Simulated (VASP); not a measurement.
# A vacancy on the In site in a supercell of InSe, part 2 of 5

Aim: the formation energy and local structure of a vacancy on the In site in InSe. The start is a cell from a database of measured crystal structures.

VASP 6.6.1, plane waves and PAW; the level of theory is named at each step.

So far. Step 2 (Relaxing the host crystal): The run ended after 21 ionic steps, 1.817 eV below its first step, once forces and stress met EDIFFG = -0.02. The relaxed cell has a = 3.987, c = 16.431 Å (conventional setting).

The database entry behind the starting cell differs from later determinations by our own check (c about 1.7 % long), so it need not match the best structure at ambient conditions.

## Step 3: Relax the host again, on a new basis

Level of this step: LDA; plane waves and PAW (In, Se) (VASP).

The volume changed by more than 5 %, so the plane waves of the start no longer fit; a second relaxation removes that error.

The input, INCAR:

```
SYSTEM = InSe
PREC = Accurate
ENCUT = 350
EDIFF = 1E-06
NELM = 120
ISMEAR = 0
SIGMA = 0.05
LREAL = .FALSE.
ALGO = Normal
GGA = CA
NBANDS = 26
LORBIT = 11
LWAVE = .FALSE.
LCHARG = .FALSE.
KPAR = 4
LASPH = .TRUE.
IBRION = 2
NSW = 30
ISIF = 3
EDIFFG = -0.02
POTIM = 0.4
```

The input, POSCAR:

```
InSe
1.0
    3.9869021695      0.0000000000      0.0000000000
   -1.9934510847      3.4527585612      0.0000000000
    0.0000000000      0.0000000000     16.4312908722
In Se
4 4
Direct
    0.6666666667      0.3333333333      0.8332319291
    0.3333333333      0.6666666667      0.3332319291
    0.6666666667      0.3333333333      0.6667680709
    0.3333333333      0.6666666667      0.1667680709
    0.6666666667      0.3333333333      0.4112570994
    0.3333333333      0.6666666667      0.9112570994
    0.6666666667      0.3333333333      0.0887429006
    0.3333333333      0.6666666667      0.5887429006
```

The input, KPOINTS:

```
Automatic mesh
0
Gamma
6 6 2
0 0 0
```

Potentials, in the order of the species: In and Se (LDA family, release 64).

Run with:

```sh
> mpirun -np 4 vasp_std
```

Log:

```text
[... set-up lines as in an earlier step ...]
 entering main loop
       N       E                     dE             d eps       ncg     rms          rms(c)
DAV:   1     0.147843821581E+03    0.14784E+03   -0.10368E+04   728   0.804E+02
DAV:   2    -0.190392688753E+02   -0.16688E+03   -0.16079E+03   936   0.154E+02
DAV:   3    -0.342034778342E+02   -0.15164E+02   -0.15067E+02   944   0.514E+01
DAV:   4    -0.344432475749E+02   -0.23977E+00   -0.23941E+00   866   0.737E+00
DAV:   5    -0.344472669940E+02   -0.40194E-02   -0.40167E-02   970   0.901E-01    0.102E+01
DAV:   6    -0.335415545551E+02    0.90571E+00   -0.12988E+00   844   0.425E+00    0.627E+00
DAV:   7    -0.333637398710E+02    0.17781E+00   -0.69631E-01   802   0.278E+00    0.107E+00
DAV:   8    -0.333472287105E+02    0.16511E-01   -0.54683E-02   856   0.983E-01    0.624E-01
DAV:   9    -0.333456285475E+02    0.16002E-02   -0.10457E-02   872   0.427E-01    0.159E-01
DAV:  10    -0.333455434740E+02    0.85074E-04   -0.42944E-04   926   0.906E-02    0.888E-02
DAV:  11    -0.333455397819E+02    0.36921E-05   -0.15143E-04   862   0.502E-02    0.174E-02
DAV:  12    -0.333455398471E+02   -0.65221E-07   -0.49154E-06   904   0.915E-03
   1 F= -.33345540E+02 E0= -.33345540E+02  d E =-.333455E+02
 curvature:   0.00 expect dE= 0.000E+00 dE for cont linesearch  0.000E+00
 trial: gam= 0.00000 g(F)=  0.112E-04 g(S)=  0.139E-03 ort = 0.000E+00 (trialstep = 0.100E+01)
 search vector abs. value=  0.150E-03
 reached required accuracy - stopping structural energy minimisation
```

Wall time 17 s (4 MPI ranks of Intel Xeon Platinum 8488C (Sapphire Rapids), shared host); peak memory 0.8 GiB.

OUTCAR, selected parts (step 3):

```text
  LATTYP: Found a hexagonal cell.
 ALAT       =     3.9869021695
 C/A-ratio  =     4.1213177985

 Found     14 irreducible k-points:

   k-points           NKPTS =     14   k-points in BZ     NKDIM =     14   number of bands    NBANDS=     26

   dimension x,y,z NGX =    24 NGY =   24 NGZ =  100
   dimension x,y,z NGXF=    48 NGYF=   48 NGZF=  200

   ENCUT  =  350.0 eV  25.72 Ry    5.07 a.u.   6.08  6.08 25.06*2*pi/ulx,y,z

   NELECT =      36.0000    total number of electrons

 E-fermi :   3.3407

 k-point     1 :       0.0000    0.0000    0.0000
  band No.  band energies     occupation
    ...
     14       1.9952      2.00000
     15       1.9952      2.00000
     16       2.0801      2.00000
     17       2.0801      2.00000
     18       3.2058      1.99986
     19       3.4756      0.00014
     20       4.9709      0.00000
     21       5.2346      0.00000
     22       5.2525      0.00000
     23       7.3042      0.00000
    ...

 k-point     2 :       0.1667    0.0000    0.0000
  band No.  band energies     occupation
    ...
     14       1.4946      2.00000
     15       1.6961      2.00000
     16       1.8247      2.00000
     17       2.0255      2.00000
     18       2.9583      2.00000
     19       4.8006      0.00000
     20       5.3649      0.00000
     21       5.6813      0.00000
     22       6.0458      0.00000
     23       6.6654      0.00000
    ...

  Total       -0.1055954     -0.1055954     -0.0808999     -0.0000000      0.0000000     -0.0000000
  in kB       -0.7479665     -0.7479665     -0.5730403     -0.0000000      0.0000000     -0.0000000
  external PRESSURE =      -0.6896578 kB  Pullay stress =       0.0000000 kB

  energy-cutoff  :      350.00
  volume of cell :      226.19
      direct lattice vectors                 reciprocal lattice vectors
     3.986902169  0.000000000  0.000000000     0.250821304  0.144811747  0.000000000
    -1.993451085  3.452758561  0.000000000     0.000000000  0.289623494  0.000000000
     0.000000000  0.000000000 16.431290872     0.000000000  0.000000000  0.060859491

 POSITION                                       TOTAL-FORCE (eV/Angst)
 -----------------------------------------------------------------------------------
      1.99345      1.15092     13.69108        -0.000000      0.000000     -0.006097
     -0.00000      2.30184      5.47543         0.000000      0.000000     -0.006097
      1.99345      1.15092     10.95586        -0.000000      0.000000      0.006097
     -0.00000      2.30184      2.74021         0.000000      0.000000      0.006097
      1.99345      1.15092      6.75749         0.000000     -0.000000     -0.005933
     -0.00000      2.30184     14.97313         0.000000      0.000000     -0.005933
      1.99345      1.15092      1.45816         0.000000     -0.000000      0.005933
     -0.00000      2.30184      9.67381        -0.000000      0.000000      0.005933
 -----------------------------------------------------------------------------------
    total drift:                               -0.000000      0.000000      0.000000

  FREE ENERGIE OF THE ION-ELECTRON SYSTEM (eV)
  ---------------------------------------------------
  free  energy   TOTEN  =       -33.3455398471 eV

  energy  without entropy=      -33.3455393064  energy(sigma->0) =      -33.34553958

 total charge
# of ion       s       p       d       tot
------------------------------------------
    1        1.235   1.336   0.187   2.758
    2        1.235   1.336   0.187   2.758
    3        1.235   1.336   0.187   2.758
    4        1.235   1.336   0.187   2.758
    5        1.481   2.330   0.021   3.833
    6        1.481   2.330   0.021   3.833
    7        1.481   2.330   0.021   3.833
    8        1.481   2.330   0.021   3.833
--------------------------------------------------
tot         10.863  14.666   0.833  26.362

[... 3 parts as in an earlier step ...]

[... 7 further parts left out ...]
```

CONTCAR:

```
InSe
   1.00000000000000
     3.9869021695000000    0.0000000000000000    0.0000000000000000
    -1.9934510847000000    3.4527585612000000    0.0000000000000000
     0.0000000000000000    0.0000000000000000   16.4312908722000017
  In              Se
     4     4
Direct
     0.6666666667000030    0.3333333332999970    0.8332319291000019
     0.3333333332999970    0.6666666667000030    0.3332319291000019
     0.6666666667000030    0.3333333332999970    0.6667680708999981
     0.3333333332999970    0.6666666667000030    0.1667680708999981
     0.6666666667000030    0.3333333332999970    0.4112570993999967
     0.3333333332999970    0.6666666667000030    0.9112570993999967
     0.6666666667000030    0.3333333332999970    0.0887429006000033
     0.3333333332999970    0.6666666667000030    0.5887429006000033
```

Little changed from the start: no atom moved by 0.005 Å and no cell edge by 0.1 %.

Numbers from this step:

* electronic cycles: 12
* free energy (TOTEN): -33.35 eV
* Fermi energy: 3.341 eV
* gap on the k-mesh: 0.2698 eV
* least direct gap on the k-mesh: 0.2698 eV

The start already met the threshold, so nothing moved.

## Step 4: The supercell without the defect

System of this step: InSe. Symmetry: P6_3/mmc, No. 194, hexagonal system. The conventional cell has a = 3.987 Å, b = 3.987 Å, c = 16.431 Å, α = 90.00°, β = 90.00°, γ = 120.00°. Nearest to In lie 3 Se at 2.63 Å and 1 In at 2.74 Å. Nearest to Se lie 3 In at 2.63 Å. Farther neighbours and most contacts between anions are not listed.

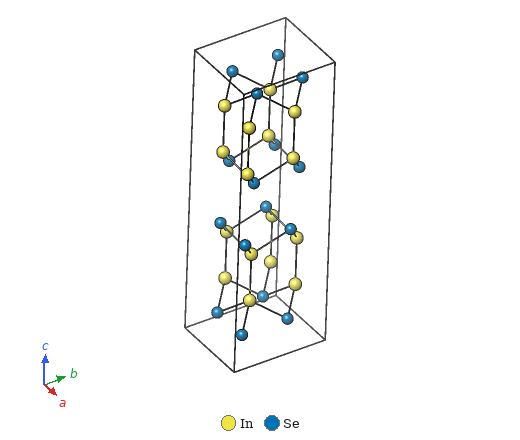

The cell of this step (indium yellow, selenium blue).

The same cell, mesh and cutoff without the defect give the energy to subtract and, in a gapped host, the band edges to count from, so that most errors cancel.

The input, INCAR:

```
SYSTEM = InSe
PREC = Normal
ENCUT = 300
EDIFF = 1E-05
NELM = 120
ISMEAR = 1
SIGMA = 0.2
LREAL = Auto
ALGO = Fast
GGA = CA
NBANDS = 96
LORBIT = 11
LWAVE = .FALSE.
LCHARG = .FALSE.
KPAR = 4
LASPH = .TRUE.
```

The input, POSCAR:

```
InSe
1.0
    7.9738043390      0.0000000000      0.0000000000
   -3.9869021694      6.9055171224      0.0000000000
    0.0000000000      0.0000000000     16.4312908722
In Se
16 16
Direct
    0.3333333334      0.1666666667      0.8332319291
    0.3333333334      0.6666666666      0.8332319291
    0.8333333333      0.1666666667      0.8332319291
    0.8333333333      0.6666666666      0.8332319291
    0.1666666666      0.3333333334      0.3332319291
    0.1666666667      0.8333333334      0.3332319291
    0.6666666666      0.3333333334      0.3332319291
    0.6666666667      0.8333333334      0.3332319291
    0.3333333334      0.1666666667      0.6667680709
    0.3333333334      0.6666666666      0.6667680709
    0.8333333333      0.1666666667      0.6667680709
    0.8333333333      0.6666666666      0.6667680709
    0.1666666666      0.3333333334      0.1667680709
    0.1666666667      0.8333333334      0.1667680709
    0.6666666666      0.3333333334      0.1667680709
    0.6666666667      0.8333333334      0.1667680709
    0.3333333334      0.1666666667      0.4112570994
    0.3333333334      0.6666666666      0.4112570994
    0.8333333333      0.1666666667      0.4112570994
    0.8333333333      0.6666666666      0.4112570994
    0.1666666666      0.3333333334      0.9112570994
    0.1666666667      0.8333333334      0.9112570994
    0.6666666666      0.3333333334      0.9112570994
    0.6666666667      0.8333333334      0.9112570994
    0.3333333334      0.1666666667      0.0887429006
    0.3333333334      0.6666666666      0.0887429006
    0.8333333333      0.1666666667      0.0887429006
    0.8333333333      0.6666666666      0.0887429006
    0.1666666666      0.3333333334      0.5887429006
    0.1666666667      0.8333333334      0.5887429006
    0.6666666666      0.3333333334      0.5887429006
    0.6666666667      0.8333333334      0.5887429006
```

The input, KPOINTS:

```
Automatic mesh
0
Gamma
4 4 2
0 0 0
```

Run with:

```sh
> mpirun -np 4 vasp_std
```

Log:

```text
[banner, memory and clock lines left out]
running    4 mpi-ranks, on    1 nodes
 distrk:  each k-point on    1 cores,    4 groups
 distr:  one band on    1 cores,    1 groups

 POSCAR found type information on POSCAR InSe
 POSCAR found :  2 types and      32 ions
 LDA part: xc-table for (Slater(with rela. corr.)+CA(PZ))
 , standard interpolation
 POSCAR, INCAR and KPOINTS ok, starting setup
 FFT: planning ... GRIDC
 FFT: planning ... GRID_SOFT
 FFT: planning ... GRID
 WAVECAR not read
 entering main loop
       N       E                     dE             d eps       ncg     rms          rms(c)
DAV:   1     0.575933896107E+03    0.57593E+03   -0.37495E+04  1552   0.774E+02
DAV:   2    -0.697857109356E+02   -0.64572E+03   -0.61728E+03  1904   0.160E+02
DAV:   3    -0.136123937032E+03   -0.66338E+02   -0.65511E+02  1856   0.564E+01
DAV:   4    -0.137786191780E+03   -0.16623E+01   -0.16503E+01  1888   0.954E+00
DAV:   5    -0.137828224723E+03   -0.42033E-01   -0.41975E-01  1848   0.138E+00    0.204E+01
RMM:   6    -0.134182055134E+03    0.36462E+01   -0.49898E+00  1554   0.359E+00    0.119E+01
RMM:   7    -0.133643025326E+03    0.53903E+00   -0.49152E+00  1628   0.329E+00    0.257E+00
RMM:   8    -0.133463406606E+03    0.17962E+00   -0.11616E+00  1613   0.202E+00    0.681E-01
RMM:   9    -0.133439970591E+03    0.23436E-01   -0.93623E-02  1729   0.772E-01    0.479E-01
RMM:  10    -0.133441764760E+03   -0.17942E-02   -0.14795E-02  1928   0.252E-01    0.245E-01
RMM:  11    -0.133441763589E+03    0.11710E-05   -0.33885E-03  1899   0.130E-01    0.929E-02
RMM:  12    -0.133441637318E+03    0.12627E-03   -0.80434E-04  1944   0.585E-02    0.592E-02
RMM:  13    -0.133441663227E+03   -0.25909E-04   -0.68196E-04  1856   0.434E-02    0.774E-02
RMM:  14    -0.133441641087E+03    0.22140E-04   -0.11064E-04  1759   0.229E-02    0.355E-02
RMM:  15    -0.133441641350E+03   -0.26261E-06   -0.24464E-05  1426   0.952E-03
   1 F= -.13344164E+03 E0= -.13344290E+03  d E =0.376312E-02
```

It took 90 s on 4 MPI ranks; peak memory 1.4 GiB.

OUTCAR, selected parts (step 4):

```text
  LATTYP: Found a hexagonal cell.
 ALAT       =     7.9738043390
 C/A-ratio  =     2.0606588993

 Found      8 irreducible k-points:

   k-points           NKPTS =      8   k-points in BZ     NKDIM =      8   number of bands    NBANDS=     96

   dimension x,y,z NGX =    36 NGY =   36 NGZ =   70
   dimension x,y,z NGXF=    72 NGYF=   72 NGZF=  140

   ENCUT  =  300.0 eV  22.05 Ry    4.70 a.u.  11.26 11.26 23.21*2*pi/ulx,y,z

   NELECT =     144.0000    total number of electrons

 E-fermi :   3.2965

 k-point     1 :       0.0000    0.0000    0.0000
  band No.  band energies     occupation
    ...
     68       1.9932      2.00000
     69       1.9932      2.00000
     70       2.0780      2.00000
     71       2.0780      2.00000
     72       3.2053      1.69031
     73       3.4755     -0.02097
     74       4.2163     -0.00000
     75       4.2163     -0.00000
     76       4.2163     -0.00000
     77       4.2171     -0.00000
    ...

 k-point     2 :       0.2500    0.0000    0.0000
  band No.  band energies     occupation
    ...
     68       1.8772      2.00000
     69       1.9269      2.00000
     70       1.9793      2.00000
     71       2.0236      2.00000
     72       3.0922      2.05447
     73       4.3091     -0.00000
     74       4.4501     -0.00000
     75       4.5288     -0.00000
     76       4.7074     -0.00000
     77       4.7074     -0.00000
    ...

  Total       -0.3958933     -0.3958933     -0.1458638     -0.0000000     -0.0000000      0.0000000
  in kB       -0.7010602     -0.7010602     -0.2583001     -0.0000000     -0.0000000      0.0000000
  external PRESSURE =      -0.5534735 kB  Pullay stress =       0.0000000 kB

  energy-cutoff  :      300.00
  volume of cell :      904.76
      direct lattice vectors                 reciprocal lattice vectors
     7.973804339  0.000000000  0.000000000     0.125410652  0.072405874  0.000000000
    -3.986902169  6.905517122  0.000000000     0.000000000  0.144811747  0.000000000
     0.000000000  0.000000000 16.431290872     0.000000000  0.000000000  0.060859491

 POSITION                                       TOTAL-FORCE (eV/Angst)
 -----------------------------------------------------------------------------------
      1.99345      1.15092     13.69108        -0.000000      0.000000     -0.016460
      0.00000      4.60368     13.69108        -0.000000     -0.000000     -0.016460
      5.98035      1.15092     13.69108        -0.000000      0.000000     -0.016460
      3.98690      4.60368     13.69108        -0.000000      0.000000     -0.016460
     -0.00000      2.30184      5.47543        -0.000000     -0.000000     -0.016460
     -1.99345      5.75460      5.47543         0.000000     -0.000000     -0.016460
      3.98690      2.30184      5.47543        -0.000000      0.000000     -0.016460
      1.99345      5.75460      5.47543         0.000000     -0.000000     -0.016460
      1.99345      1.15092     10.95586        -0.000000      0.000000      0.016460
      0.00000      4.60368     10.95586        -0.000000     -0.000000      0.016460
      5.98035      1.15092     10.95586        -0.000000      0.000000      0.016460
      3.98690      4.60368     10.95586        -0.000000      0.000000      0.016460
     -0.00000      2.30184      2.74021         0.000000     -0.000000      0.016460
     -1.99345      5.75460      2.74021        -0.000000     -0.000000      0.016460
      3.98690      2.30184      2.74021        -0.000000     -0.000000      0.016460
      1.99345      5.75460      2.74021        -0.000000     -0.000000      0.016460
      1.99345      1.15092      6.75749         0.000000      0.000000     -0.006575
      0.00000      4.60368      6.75749        -0.000000     -0.000000     -0.006575
      5.98035      1.15092      6.75749         0.000000      0.000000     -0.006575
      3.98690      4.60368      6.75749         0.000000     -0.000000     -0.006575
     -0.00000      2.30184     14.97313         0.000000     -0.000000     -0.006575
     -1.99345      5.75460     14.97313         0.000000     -0.000000     -0.006575
      3.98690      2.30184     14.97313         0.000000     -0.000000     -0.006575
      1.99345      5.75460     14.97313         0.000000     -0.000000     -0.006575
      1.99345      1.15092      1.45816        -0.000000     -0.000000      0.006575
      0.00000      4.60368      1.45816        -0.000000     -0.000000      0.006575
      5.98035      1.15092      1.45816        -0.000000      0.000000      0.006575
      3.98690      4.60368      1.45816        -0.000000     -0.000000      0.006575
     -0.00000      2.30184      9.67381         0.000000      0.000000      0.006575
     -1.99345      5.75460      9.67381         0.000000      0.000000      0.006575
      3.98690      2.30184      9.67381         0.000000      0.000000      0.006575
      1.99345      5.75460      9.67381         0.000000      0.000000      0.006575
 -----------------------------------------------------------------------------------
    total drift:                               -0.000000     -0.000001      0.000000

  FREE ENERGIE OF THE ION-ELECTRON SYSTEM (eV)
  ---------------------------------------------------
  free  energy   TOTEN  =      -133.4416413500 eV

  energy  without entropy=     -133.4454044695  energy(sigma->0) =     -133.44289572

 total charge
# of ion       s       p       d       tot
------------------------------------------
    1        1.235   1.336   0.187   2.758
    2        1.235   1.336   0.187   2.758
    3        1.235   1.336   0.187   2.758
    4        1.235   1.336   0.187   2.758
    5        1.235   1.336   0.187   2.758
    6        1.235   1.336   0.187   2.758
    7        1.235   1.336   0.187   2.758
    8        1.235   1.336   0.187   2.758
    9        1.235   1.336   0.187   2.758
   10        1.235   1.336   0.187   2.758
   11        1.235   1.336   0.187   2.758
   12        1.235   1.336   0.187   2.758
   13        1.235   1.336   0.187   2.758
   14        1.235   1.336   0.187   2.758
   15        1.235   1.336   0.187   2.758
   16        1.235   1.336   0.187   2.758
   17        1.481   2.328   0.022   3.831
   18        1.481   2.328   0.022   3.831
   19        1.481   2.328   0.022   3.831
   20        1.481   2.328   0.022   3.831
   21        1.481   2.328   0.022   3.831
   22        1.481   2.328   0.022   3.831
   23        1.481   2.328   0.022   3.831
   24        1.481   2.328   0.022   3.831
   25        1.481   2.328   0.022   3.831
   26        1.481   2.328   0.022   3.831
   27        1.481   2.328   0.022   3.831
   28        1.481   2.328   0.022   3.831
   29        1.481   2.328   0.022   3.831
   30        1.481   2.328   0.022   3.831
   31        1.481   2.328   0.022   3.831
   32        1.481   2.328   0.022   3.831
--------------------------------------------------
tot         43.461  58.631   3.332 105.424

[... 2 parts as in an earlier step ...]

[... 7 further parts left out ...]
```

This step gave:

* electronic cycles: 15
* electrons: 144
* free energy (TOTEN): -133.4416 eV
* energy at zero smearing: -133.4429 eV
* Fermi energy: 3.296 eV

A spacing of under 0.3 eV between levels on this mesh is not given as a gap, since the run was smeared as a metal.

The host is treated as a metal, as its relaxation found a gap under 0.3 eV or none, and only the neutral defect is run.

(Continued in part 3 of 5.)

[Lines on the potential files, build, host, timing and source positions are cut from VASP's logs without a mark.]

[Logs are printed without paths, hosts, clocks, repeated set-up lines and the standing remarks that a program may print on its own settings, such as how far it seeks lower states.]

[Hosts, paths, dates, database ids (printed as entryN), source tags and the programs' standing remarks are cut or masked in the printed files.]

[Runs that stopped without an error message from VASP are left out.]

[In band tables of VASP the shares of atoms and orbitals are scaled to a sum of 1 inside the atoms' spheres.]
